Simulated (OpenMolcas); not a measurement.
Run report: V³⁺, multiconfigurational calculation

System: V³⁺, among 4 point charges of −1 e at 1.94 Å, square (D4h), whose field is part of the energies.
Method: state-averaged SS-CASPT2, IPEA shift 0.25, imaginary shift 0.1 hartree, closed shells 3s 3p correlated, active space 2 electrons in the shell 3d, basis ANO-RCC-VDZP, DKH2 scalar Hamiltonian, spin-orbit coupling by RASSI with atomic mean-field integrals (OpenMolcas).

### Log (extracts)
```
--- CASPT2 ---
Orbital specifications:
      -----------------------

      Symmetry species                           1   2
                                                ag  au
      Frozen orbitals                            2   3
      Inactive orbitals                          1   3
      Active orbitals                            5   0
      Secondary orbitals                         7  13
      Deleted orbitals                           0   0
      Number of basis functions                 15  19
Type of calculation                        SS-CASPT2
      Fock operator                              state-specific
      IPEA shift                                 0.25
      Real shift                                 0.00
      Imaginary shift                            0.10
      The input orbitals will be transformed to quasi-canonical
Reference energy:        -949.6703486438
      E2 (Non-variational):      -0.2090690404
      Shift correction:          -0.0000776731
      E2 (Variational):          -0.2091467135
      Total energy:            -949.8794953573
      Residual norm:              0.0000001972
      Reference weight:           0.96290
      Contributions to the CASPT2 correlation energy
      Active & Virtual Only:         -0.0035170948
      One Inactive Excited:          -0.0708028755
      Two Inactive Excited:          -0.1347490700
Reference energy:        -949.6666485906
      E2 (Non-variational):      -0.2116008754
      Shift correction:          -0.0000874206
      E2 (Variational):          -0.2116882960
      Total energy:            -949.8783368866
      Residual norm:              0.0000002063
      Reference weight:           0.96164
      Contributions to the CASPT2 correlation energy
      Active & Virtual Only:         -0.0039722383
      One Inactive Excited:          -0.0719543069
      Two Inactive Excited:          -0.1356743302
::    CASPT2 Root  1     Total energy:   -949.87949536
::    CASPT2 Root  2     Total energy:   -949.87833689
::    CASPT2 Root  3     Total energy:   -949.87833689
::    CASPT2 Root  4     Total energy:   -949.86732032
::    CASPT2 Root  5     Total energy:   -949.85847047
::    CASPT2 Root  6     Total energy:   -949.85847046
::    CASPT2 Root  7     Total energy:   -949.85267275
::    CASPT2 Root  8     Total energy:   -949.81205788
::    CASPT2 Root  9     Total energy:   -949.81205787
::    CASPT2 Root 10     Total energy:   -949.76790284
--- CASPT2 ---
Orbital specifications:
      -----------------------

      Symmetry species                           1   2
                                                ag  au
      Frozen orbitals                            2   3
      Inactive orbitals                          1   3
      Active orbitals                            5   0
      Secondary orbitals                         7  13
      Deleted orbitals                           0   0
      Number of basis functions                 15  19
Type of calculation                        SS-CASPT2
      Fock operator                              state-specific
      IPEA shift                                 0.25
      Real shift                                 0.00
      Imaginary shift                            0.10
      The input orbitals will be transformed to quasi-canonical
Reference energy:        -949.6075469679
      E2 (Non-variational):      -0.2211554108
      Shift correction:          -0.0000947791
      E2 (Variational):          -0.2212501899
      Total energy:            -949.8287971578
      Residual norm:              0.0000004712
      Reference weight:           0.95901
      Contributions to the CASPT2 correlation energy
      Active & Virtual Only:         -0.0080432183
      One Inactive Excited:          -0.0711352056
      Two Inactive Excited:          -0.1419769869
Reference energy:        -949.6041674390
      E2 (Non-variational):      -0.2197325319
      Shift correction:          -0.0000906151
      E2 (Variational):          -0.2198231469
      Total energy:            -949.8239905859
      Residual norm:              0.0000002052
      Reference weight:           0.95969
      Contributions to the CASPT2 correlation energy
      Active & Virtual Only:         -0.0074703548
      One Inactive Excited:          -0.0715152465
      Two Inactive Excited:          -0.1407469306
::    CASPT2 Root  1     Total energy:   -949.82879716
::    CASPT2 Root  2     Total energy:   -949.82399059
::    CASPT2 Root  3     Total energy:   -949.81778826
::    CASPT2 Root  4     Total energy:   -949.82135914
::    CASPT2 Root  5     Total energy:   -949.82135911
::    CASPT2 Root  6     Total energy:   -949.79821048
::    CASPT2 Root  7     Total energy:   -949.79316223
::    CASPT2 Root  8     Total energy:   -949.79316222
::    CASPT2 Root  9     Total energy:   -949.79134830
::    CASPT2 Root 10     Total energy:   -949.77800422
::    CASPT2 Root 11     Total energy:   -949.76724459
::    CASPT2 Root 12     Total energy:   -949.76724460
::    CASPT2 Root 13     Total energy:   -949.73392718
::    CASPT2 Root 14     Total energy:   -949.73508726
::    CASPT2 Root 15     Total energy:   -949.65346740
```

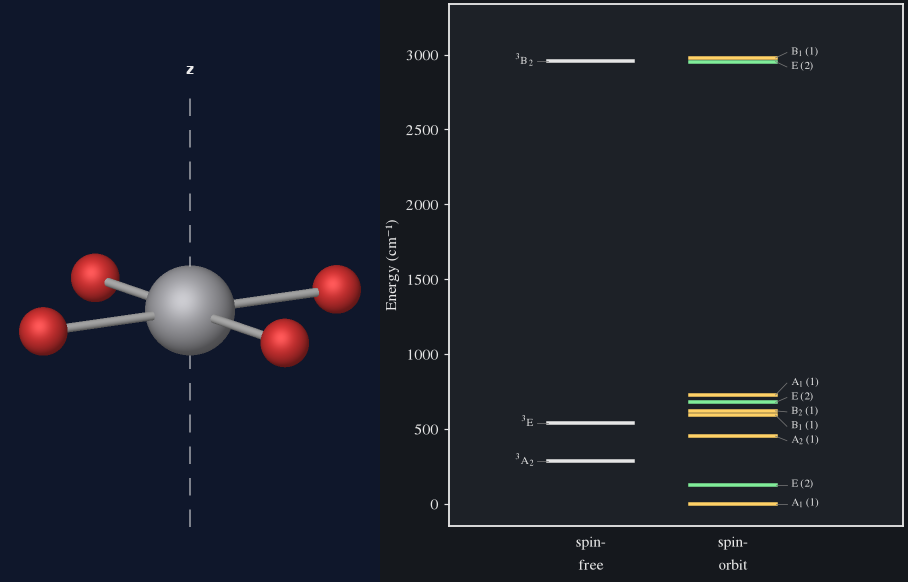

Figure 1. V³⁺ (3d²) among 4 point charges of −1 e at 1.94 Å, arranged as: square (D4h), with its levels. Labels give the representation in O, Td, D4 or D3 as the site allows (double group for half-integer spin) where it could be assigned and, in brackets, the degeneracy; spin-free states, where drawn, share the zero of the spin-orbit levels. The ground level is A₁, non-degenerate, 100 % from states of spin multiplicity 3. The next level lies at 126 cm⁻¹ (E). The lowest spin-free state is ³A₂, from the free-ion F term; of the same spin there follow at 254 cm⁻¹ (³E) and 2,670 cm⁻¹ (³B₂) above it.

### Input file
```
&GATEWAY
Coord
1

V 0.0 0.0 0.0
Basis=ANO-RCC-VDZP
Group=XYZ
NoMove
AngMom=0.0 0.0 0.0
AMFI
XField
2 Angstrom 0
1.940000 0.000000 0.000000 -1.000000
0.000000 1.940000 0.000000 -1.000000
&SEWARD
&RASSCF
FileOrb=start.orb
Symmetry=1
Spin=3
nActEl=2 0 0
Inactive=3 6
Ras2=5 0
CIRoot=10 10 1
SDav=10
CIMx=300
Iter=120 100
PrWF=0.3
OrbListing=Nothing
MaxOrb=0
>>> COPY $Project.JobIph JOB001
&RASSCF
FileOrb=start.orb
Symmetry=1
Spin=1
nActEl=2 0 0
Inactive=3 6
Ras2=5 0
CIRoot=15 15 1
SDav=15
CIMx=300
Iter=120 100
PrWF=0.3
OrbListing=Nothing
MaxOrb=0
>>> COPY $Project.JobIph JOB002
&RASSI
NrOfJobIphs=2 10 15
1 2 3 4 5 6 7 8 9 10
1 2 3 4 5 6 7 8 9 10 11 12 13 14 15
IphNames
JOB001
JOB002
EJob
SpinOrbit
DIPRint=1.0
SOCoupling=1000.0
Subsets=2
Property=9
'ANGMOM' 1 'ANGMOM' 2 'ANGMOM' 3 'MLTPL  1' 1 'MLTPL  1' 2 'MLTPL  1' 3
'AMFI' 1 'AMFI' 2 'AMFI' 3
SOProperty=3
'ANGMOM' 1 'ANGMOM' 2 'ANGMOM' 3
>>> COPY JOB001 $Project.JobIph
&CASPT2
Multistate=10 1 2 3 4 5 6 7 8 9 10
NoMult
Frozen=2 3
IPEA=0.25
Imaginary=0.1
MaxIter=60
WThr=0.0 0.3 0.05
PrWF=0.5
NoMix
>>> COPY JOB002 $Project.JobIph
&CASPT2
Multistate=15 1 2 3 4 5 6 7 8 9 10 11 12 13 14 15
NoMult
Frozen=2 3
IPEA=0.25
Imaginary=0.1
MaxIter=60
WThr=0.0 0.3 0.05
PrWF=0.5
NoMix
```

The file start.orb holds starting orbitals from an earlier step. A driver script formed the levels outside the program, from RASSI's spin-orbit matrix and the CASPT2 energies (for multi-state variants, the effective Hamiltonian), averaged over the components of each term or state. The log and the time are those of the CASPT2 step.

Launched with:
```bash
OMP_NUM_THREADS=1 MOLCAS_MEM=1689 MOLCAS_PROJECT=a pymolcas a.inp > a.log  # once for each step of the input, in one work folder
```

### Key numbers

| quantity | value |
| --- | --- |
| outcome | converged |
| energy of the lowest spin-free term | −949.87950 hartree |
| energy of the lowest spin-orbit level | −949.88080 hartree |
| CASPT2 correlation energy | −0.2091 hartree |
| largest spread among components of a term | 0.0 cm⁻¹ |
| lowest reference weight | 0.951 |
| hardware | 1 thread of Arm Neoverse V1, 24 GiB of memory available, shared host |
| wall time | 1.8 s |

### Notes

To bear in mind: point charges lack covalency, field too small at true ligand charges.
